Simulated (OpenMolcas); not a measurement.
# HF/ANO-R0 (sfX2C) run of C3H6O (acetone)

Aim: a single-point energy of C3H6O (acetone). 

The results are computed with OpenMolcas 26.06.

**What was measured.**

NIST CCCBDB quotes, for the gas: dipole moment 2.88 D.

The runs below try to reproduce these values; the comparison stands at the end.

### 1 Starting point

The species is C3H6O (10 atoms), typed as a singlet with charge 0. SMILES: `CC(C)=O`. Geometry: relaxed at PBE0-D4/def2-TZVP.

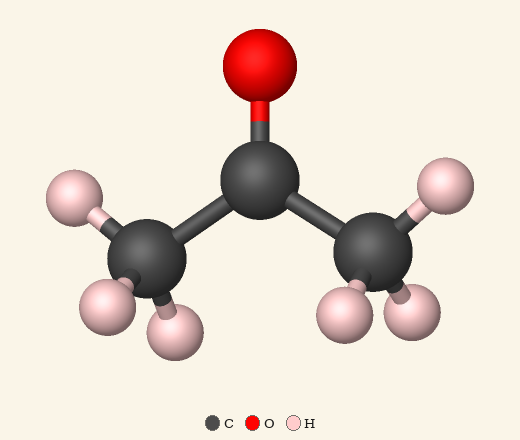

The structure, seen from a chosen angle (carbon dark grey, oxygen red, hydrogen pink).

### 2 The energy at HF/ANO-R0 (sfX2C)

coord.xyz

```xyz
10

C     -0.763500     0.843700    -0.605500
C      0.498000     0.046700    -0.400600
C      0.525100    -0.866200     0.797100
O      1.435000     0.134800    -1.154100
H     -1.637300     0.186500    -0.611300
H     -0.898500     1.540800     0.227000
H     -0.707800     1.399400    -1.539600
H     -0.233900    -1.646100     0.683600
H      1.506700    -1.325600     0.895800
H      0.276100    -0.314000     1.707400
```

step1.inp

```
* C3H6O Hartree-Fock

&GATEWAY
 Coord
 coord.xyz
 Basis
 ANO-R0
 Group
 NoSym

&SEWARD

&SCF
 PrOrbitals
 1 1
```

On the command line:

```
$ export MOLCAS_MEM=1860
$ pymolcas step1.inp > step1.log
```

The program printed:

```text
--- Start Module: gateway ---

                                              &GATEWAY

                       available to each process: 1.9 GB of memory, 1 thread

++    Symmetry information:
      ---------------------

                    Character Table for C1

                             E
                    a        1  x, y, xy, Rz, z, xz, Ry, yz, Rx, I
--

++    Basis set information:
      ----------------------

      Basis set label: C.ANO-R...2S1P.

      Electronic valence basis set:
      ------------------
      Associated Effective Charge   6.000000 au
      Associated Actual Charge      6.000000 au
      Nuclear Model: Finite nucleus - Gaussian distribution
        Gaussian exponent, Xi/bohr**(-2):  6.80775E+08

      Shell  nPrim  nBasis  Cartesian Spherical Contaminant
         s      12       2        X
         p       7       1        X

      Basis set label: O.ANO-R...2S1P.

      Electronic valence basis set:
      ------------------
      Associated Effective Charge   8.000000 au
      Associated Actual Charge      8.000000 au
      Nuclear Model: Finite nucleus - Gaussian distribution
        Gaussian exponent, Xi/bohr**(-2):  5.86314E+08

      Shell  nPrim  nBasis  Cartesian Spherical Contaminant
         s      13       2        X
         p       8       1        X

      Basis set label: H.ANO-R...1S.

      Electronic valence basis set:
      ------------------
      Associated Effective Charge   1.000000 au
      Associated Actual Charge      1.000000 au
      Nuclear Model: Finite nucleus - Gaussian distribution
        Gaussian exponent, Xi/bohr**(-2):  2.12482E+09

      Shell  nPrim  nBasis  Cartesian Spherical Contaminant
         s       7       1        X
--

++    Molecular structure info:
      -------------------------

                    ************************************************
                    **** Cartesian Coordinates / bohr, angstrom ****
                    ************************************************

     Center  Label                x              y              z                     x              y              z
        1      C1              -1.442806       1.594362      -1.144229             -0.763500       0.843700      -0.605500
        2      C2               0.941084       0.088250      -0.757024              0.498000       0.046700      -0.400600
        3      C3               0.992295      -1.636881       1.506301              0.525100      -0.866200       0.797100
        4      O4               2.711757       0.254735      -2.180933              1.435000       0.134800      -1.154100
        5      H5              -3.094049       0.352434      -1.155190             -1.637300       0.186500      -0.611300
        6      H6              -1.697919       2.911690       0.428968             -0.898500       1.540800       0.227000
        7      H7              -1.337548       2.644483      -2.909422             -0.707800       1.399400      -1.539600
        8      H8              -0.442007      -3.110678       1.291817             -0.233900      -1.646100       0.683600
        9      H9               2.847250      -2.505021       1.692817              1.506700      -1.325600       0.895800
       10      H10              0.521753      -0.593374       3.226518              0.276100      -0.314000       1.707400

                    ***************************************
                    *    InterNuclear Distances / bohr    *
                    ***************************************

               1 C1            2 C2            3 C3            4 O4            5 H5            6 H6
    1 C1       0.000000
    2 C2       2.846266        0.000000
    3 C3       4.836937        2.846285        0.000000
    4 O4       4.486619        2.278271        4.486697        0.000000
    5 H5       2.066182        4.063326        5.266793        5.896531        0.000000
    6 H6       2.067700        4.042614        5.393273        5.772022        3.317910        0.000000
    7 H7       2.056633        4.044664        6.576994        4.757989        3.378774        3.368400
    8 H8       5.391968        4.042751        2.067681        5.773407        5.001431        6.212145
    9 H9       6.577108        4.044780        2.056530        4.758208        7.181589        7.183080
   10 H10      5.267743        4.063134        2.066268        5.895416        5.759162        5.003869

               7 H7            8 H8            9 H9           10 H10
    7 H7       0.000000
    8 H8       7.181524        0.000000
    9 H9       8.075304        3.368506        0.000000
   10 H10      7.182652        3.317940        3.378546        0.000000

                    *******************************************
                    *    InterNuclear Distances / angstrom    *
                    *******************************************

               1 C1            2 C2            3 C3            4 O4            5 H5            6 H6
    1 C1       0.000000
    2 C2       1.506179        0.000000
    3 C3       2.559597        1.506189        0.000000
    4 O4       2.374216        1.205609        2.374258        0.000000
    5 H5       1.093376        2.150220        2.787067        3.120310        0.000000
    6 H6       1.094180        2.139259        2.853997        3.054422        1.755762        0.000000
    7 H7       1.088323        2.140344        3.480395        2.517820        1.787970        1.782480
    8 H8       2.853307        2.139331        1.094170        3.055155        2.646643        3.287325
    9 H9       3.480456        2.140406        1.088269        2.517935        3.800333        3.801122
   10 H10      2.787570        2.150118        1.093422        3.119720        3.047617        2.647934

               7 H7            8 H8            9 H9           10 H10
    7 H7       0.000000
    8 H8       3.800299        0.000000
    9 H9       4.273267        1.782537        0.000000
   10 H10      3.800896        1.755778        1.787849        0.000000

                    **************************************
                    *    Valence Bond Angles / degree    *
                    **************************************
                          Atom centers                 Phi
                      2 C2       1 C1       5 H5       110.61
                      2 C2       1 C1       6 H6       109.69
                      2 C2       1 C1       7 H7       110.13
                      5 H5       1 C1       6 H6       106.76
                      5 H5       1 C1       7 H7       110.08
                      6 H6       1 C1       7 H7       109.51
                      1 C1       2 C2       3 C3       116.36
                      1 C1       2 C2       4 O4       121.82
                      3 C3       2 C2       4 O4       121.82
                      2 C2       3 C3       8 H8       109.70
                      2 C2       3 C3       9 H9       110.13
                      2 C2       3 C3      10 H10      110.60
                      8 H8       3 C3       9 H9       109.52
                      8 H8       3 C3      10 H10      106.76
                      9 H9       3 C3      10 H10      110.07

           ***************************************************************
           *              Valence Dihedral Angles / degree               *
           ***************************************************************
                    Atom centers                       Phi1     Phi2     Theta
           3 C3       2 C2       1 C1       5 H5        116.36   110.61   -53.23
           3 C3       2 C2       1 C1       6 H6        116.36   109.69    64.27
           3 C3       2 C2       1 C1       7 H7        116.36   110.13  -175.13
           4 O4       2 C2       1 C1       5 H5        121.82   110.61   126.77
           4 O4       2 C2       1 C1       6 H6        121.82   109.69  -115.72
           4 O4       2 C2       1 C1       7 H7        121.82   110.13     4.88
           1 C1       2 C2       3 C3       8 H8        116.36   109.70    64.17
           1 C1       2 C2       3 C3       9 H9        116.36   110.13  -175.21
           1 C1       2 C2       3 C3      10 H10       116.36   110.60   -53.33
           4 O4       2 C2       3 C3       8 H8        121.82   109.70  -115.84
           4 O4       2 C2       3 C3       9 H9        121.82   110.13     4.78
           4 O4       2 C2       3 C3      10 H10       121.82   110.60   126.66
--

            Nuclear Potential Energy            119.91871357 au

--- Stop Module: gateway /rc=_RC_ALL_IS_WELL_ ---

--- Start Module: seward ---

                                              &SEWARD

                       available to each process: 1.9 GB of memory, 1 thread

               SEWARD will generate:
                  Multipole Moment integrals up to order  2
                  Kinetic Energy integrals
                  Nuclear Attraction integrals (finite nuclei - Gaussian type)
                  One-Electron Hamiltonian integrals
                  Velocity integrals
                  Relativistic X2C integrals
                  Orbital angular momentum around (  0.7931   0.0744  -0.6379 )
                  Velocity quadrupole around (  0.7931   0.0744  -0.6379 )
                  Atomic mean-field integrals
                  Two-Electron Repulsion integrals

                   Integrals are discarded if absolute value <: 1.00E-14
                   Integral cutoff threshold is set to       <: 1.00E-16

            Nuclear Potential Energy            119.91871357 au

      Basis set specifications :
      Symmetry species         a
      Basis functions           26

--- Stop Module: seward /rc=_RC_ALL_IS_WELL_ ---
--- Module seward spent 1 second ---

--- Start Module: scf ---

                                                &SCF

                       available to each process: 1.9 GB of memory, 1 thread

++    Input section:
      --------------

      Header of the integral files:

      Cartesian coordinates in angstrom:
      -----------------------------------------------------
      No.  Label        X            Y            Z
      -----------------------------------------------------
       1   C1        -0.76350000   0.84370000  -0.60550000
       2   C2         0.49800000   0.04670000  -0.40060000
       3   C3         0.52510000  -0.86620000   0.79710000
       4   O4         1.43500000   0.13480000  -1.15410000
       5   H5        -1.63730000   0.18650000  -0.61130000
       6   H6        -0.89850000   1.54080000   0.22700000
       7   H7        -0.70780000   1.39940000  -1.53960000
       8   H8        -0.23390000  -1.64610000   0.68360000
       9   H9         1.50670000  -1.32560000   0.89580000
      10   H10        0.27610000  -0.31400000   1.70740000
      -----------------------------------------------------
      Nuclear repulsion energy =  119.91871357
--

++    Orbital specifications:
      -----------------------

      Symmetry species               1
                                     a
      Frozen orbitals                0
      Occupied orbitals             16
      Secondary orbitals            10
      Deleted orbitals               0
      Total number of orbitals      26
      Number of basis functions     26
--

      Molecular charge                           0.000

++    Optimization specifications:
      ----------------------------

      SCF Algorithm: Conventional
      Minimized density differences are used
      Number of density matrices in core                 5
      Maximum number of NDDO SCF iterations            400
      Maximum number of HF SCF iterations              400
      Threshold for SCF energy change             1.00E-09
      Threshold for density matrix                1.00E-04
      Threshold for Fock matrix                   1.50E-04
      Threshold for linear dependence             1.00E-09
      Threshold at which DIIS is turned on        1.50E-01
      Maximum depth in the DIIS procedure                5
      Maximum depth in the BFGS Hessian update          30
      Threshold at which QNR/C2DIIS is turned on  7.50E-02
      Threshold for Norm(delta) (QNR/C2DIIS)      1.00E-03
      All orbitals punched on: SCFORB
--

      Input vectors read from INPORB
      Orbital file label: *Guess orbitals

++ Convergence information
                                   SCF        iterations: Energy and convergence statistics

Iter     Tot. SCF        One-elec.       Two-elec.     Energy      Max Dij or  Max Fij      DNorm      TNorm      AccCon     Time
         Energy          Energy          Energy        Change      Delta Norm                                                in Sec.
   1  -190.616146870  -498.624360765   188.089500320   0.00E+00    7.05E-01*   2.82E-01*    7.53E+00   6.33E+01   None         0.
   2  -191.045181057  -495.218116840   184.254222207  -4.29E-01*   5.32E-01*   2.68E-01*    4.61E+00   6.29E+01   EDIIS        0.
   3  -191.272861488  -495.389079696   184.197504634  -2.28E-01*   2.44E-01*   1.17E-01*    2.04E+00   6.27E+01   EDIIS        0.
   4  -191.382217081  -496.114453319   184.813522663  -1.09E-01*   1.19E-01*   5.60E-02*    6.17E-01   6.29E+01   EDIIS        0.
   5  -191.391667672  -495.675138166   184.364756919  -9.45E-03*   2.12E-02*   2.27E-02*    1.40E-01   6.28E+01   c2DIIS       0.
   6  -191.400528712  -495.868302542   184.549060255  -8.86E-03*   6.86E-03*   3.74E-03*    2.19E-02   6.28E+01   QNRc2DIIS    0.
   7  -191.400650886  -495.852972602   184.533608141  -1.22E-04*   7.56E-03*   2.02E-03*    6.31E-03   6.28E+01   QNRc2DIIS    0.
   8  -191.400686172  -495.852051864   184.532652117  -3.53E-05*   1.17E-03*   9.96E-04*    2.41E-03   6.28E+01   QNRc2DIIS    0.
   9  -191.400690484  -495.849170314   184.529766255  -4.31E-06*   6.21E-04    1.96E-04*    4.13E-04   6.28E+01   QNRc2DIIS    0.
  10  -191.400690988  -495.848491305   184.529086742  -5.04E-07*   6.11E-05    1.51E-05     6.41E-04   6.28E+01   QNRc2DIIS    0.
  11  -191.400690993  -495.848659431   184.529254863  -5.21E-09*   2.32E-05    7.45E-06     1.83E-04   6.28E+01   QNRc2DIIS    0.
  12  -191.400690994  -495.848549400   184.529144832  -7.02E-10    4.37E-06    4.69E-06     8.67E-05   6.28E+01   QNRc2DIIS    0.

       Convergence after  12 Iterations
--

 *****************************************************************************************************************************
 *                                             SCF/KS-DFT Program, Final results                                             *
 *                                                       Final Results                                                       *
 *****************************************************************************************************************************

::    Total SCF energy                               -191.4006909938
      One-electron energy                            -495.8485494002
      Two-electron energy                             184.5291448316
      Nuclear repulsion energy                        119.9187135748
      Kinetic energy (interpolated)                   192.8570831300
      Virial theorem                                    0.9924483347
      Total spin, S(S+1)                                0.0000000000
      Total spin, S                                     0.0000000000
      Max non-diagonal density matrix element           0.0000071146
      Max non-diagonal Fock matrix element              0.0000025053

      All orbitals with orbital energies smaller than  E(LUMO)+0.5 are printed

++    Molecular orbitals:
      -------------------

      Title: SCF orbitals

      Molecular orbitals for symmetry species 1: a

          Orbital            1         2         3         4         5         6         7         8         9        10
          Energy          -20.4600  -11.4271  -11.3058  -11.3058   -1.4204   -1.0819   -1.0063   -0.7601   -0.6876   -0.6526
          Occ. No.          2.0000    2.0000    2.0000    2.0000    2.0000    2.0000    2.0000    2.0000    2.0000    2.0000

          Orbital           11        12        13        14        15        16        17        18        19        20
          Energy           -0.6448   -0.5861   -0.5755   -0.5640   -0.4830   -0.4344    0.1730    0.1736    0.2598    0.3138
          Occ. No.          2.0000    2.0000    2.0000    2.0000    2.0000    2.0000    0.0000    0.0000    0.0000    0.0000

          Orbital           21        22        23        24        25
          Energy            0.3675    0.3756    0.3834    0.5049    0.6359
          Occ. No.          0.0000    0.0000    0.0000    0.0000    0.0000

--

++    Molecular charges:
      ------------------

      Mulliken charges per centre and basis function type
      ---------------------------------------------------

                C1      C2      C3      O4      H5      H6      H7      H8      H9      H10
      1s       2.0004  2.0003  2.0004  2.0004  0.7277  0.7245  0.7085  0.7246  0.7085  0.7277
      2s       1.4386  1.0460  1.4386  1.8047  0.0000  0.0000  0.0000  0.0000  0.0000  0.0000
      2px      1.1178  0.8898  1.1858  1.4560  0.0000  0.0000  0.0000  0.0000  0.0000  0.0000
      2pz      1.1793  0.9146  1.1187  1.4290  0.0000  0.0000  0.0000  0.0000  0.0000  0.0000
      2py      1.1448  0.9577  1.1373  1.4183  0.0000  0.0000  0.0000  0.0000  0.0000  0.0000
      Total    6.8808  5.8084  6.8809  8.1084  0.7277  0.7245  0.7085  0.7246  0.7085  0.7277

      N-E     -0.8808  0.1916 -0.8809 -0.1084  0.2723  0.2755  0.2915  0.2754  0.2915  0.2723

      Total electronic charge=   32.000000

      Total            charge=   -0.000000
--

++    Static properties:
      ------------------

      LoProp Charges per center

                   C1       C2       C3       O4       H5       H6       H7       H8       H9       H10
      Nuclear      6.0000   6.0000   6.0000   8.0000   1.0000   1.0000   1.0000   1.0000   1.0000   1.0000
      Electronic  -6.7497  -5.8436  -6.7497  -8.0531  -0.7711  -0.7693  -0.7616  -0.7693  -0.7615  -0.7711

      Total       -0.7497   0.1564  -0.7497  -0.0531   0.2289   0.2307   0.2384   0.2307   0.2385   0.2289
--

++    Natural Bond Order analysis
      ---------------------------
      Based on LoProp computed density
      -------------------------------------------------------------------------------------
      Atom A       Atom B       Bond Order
      -------------------------------------------------------------------------------------
      NBO located      0.995 non-bonded electrons on atom C1
      NBO located      0.950 non-bonded electrons on atom C1
      NBO located      0.996 non-bonded electrons on atom C2
      NBO located      0.995 non-bonded electrons on atom C3
      NBO located      0.951 non-bonded electrons on atom C3
      NBO located      0.997 non-bonded electrons on atom O4
      The remaining   12.125 electrons are to be considered as diffuse
--

++    Molecular properties:
      ---------------------

      Charge (e):
                      =   -0.0000
      Dipole Moment (debye):
      Origin of the operator (angstrom)=    0.4197    0.0394   -0.3376
                   X= -7.4470E-01               Y= -6.9673E-02               Z=  5.9926E-01           Total=  9.5840E-01
      Quadrupole Moment (debye*angstrom):
      Origin of the operator (angstrom)=    0.4197    0.0394   -0.3376
                  XX= -3.3281E+01              XY=  2.4417E-01              XZ=  6.6872E-01              YY= -3.2244E+01
                  YZ=  4.8512E-01              ZZ= -3.2907E+01
      In traceless form (debye*angstrom)
                  XX= -7.0525E-01              XY=  3.6625E-01              XZ=  1.0031E+00              YY=  8.4956E-01
                  YZ=  7.2768E-01              ZZ= -1.4431E-01
--

--- Stop Module: scf /rc=_RC_ALL_IS_WELL_ ---

.##################.
.# Happy landing! #.
.##################.

    Timing: Wall=2.52 User=1.92 System=0.59
```

Wall time 2.8 s (1 thread of Arm Neoverse V1, shared host); peak memory 0.38 GiB.

### 3 What came out

At HF/ANO-R0 (sfX2C):

| quantity | value |
| --- | --- |
| total energy | -191.40069 Eh |
| dipole moment | 0.96 D |
| HOMO energy | -11.82 eV |
| LUMO energy | 4.71 eV |
| HOMO–LUMO gap | 16.53 eV |

What this shows: Experiment gives 2.88 D for the dipole moment (NIST CCCBDB), so the computed value is 1.92 D (67 %) too low.
